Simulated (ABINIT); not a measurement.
# Bands of MoS₂ along high-symmetry lines

MoS₂, hexagonal, space group P6₃/mmc (No. 194), a = 3.169 Å and c = 12.324 Å. The bands below were calculated in ABINIT with the LDA functional (a plane-wave cutoff of 980 eV). Dots are the computed points. Zero is the top of the valence band.

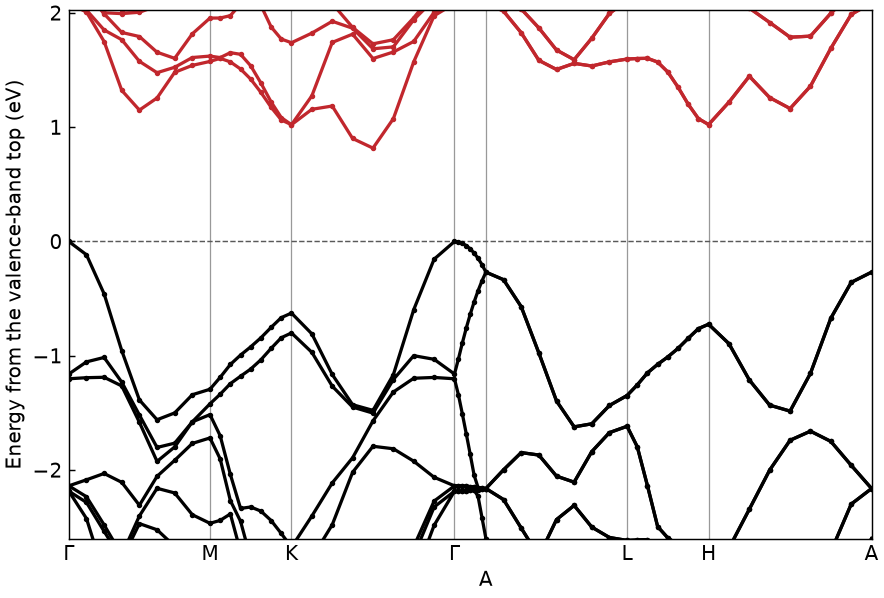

Along this path the valence-band top lies at Γ and the conduction-band bottom between Γ and K (about 50 % of the way from Γ). That makes an indirect gap of 0.82 eV. Vertical transitions start at 1.65 eV, at K. Gaps from LDA tend to fall short of measured ones, often by a third or more. The run leaves out spin–orbit coupling, which splits some of these bands by up to a few tenths of an eV.

Measured cost of this study's runs, whether or not they are used above (ABINIT, LDA, MoS2, 6 atoms, cutoff 36 Ha), all on 4 MPI ranks of Arm Neoverse V1, shared host:

| run | k-mesh | wall time |
| --- | --- | --- |
| SCF | 6×6×2 | 46 s |
| bands | – | 94 s |

Each time is that of one step. Some steps read the files of earlier runs, which need not all be listed here.
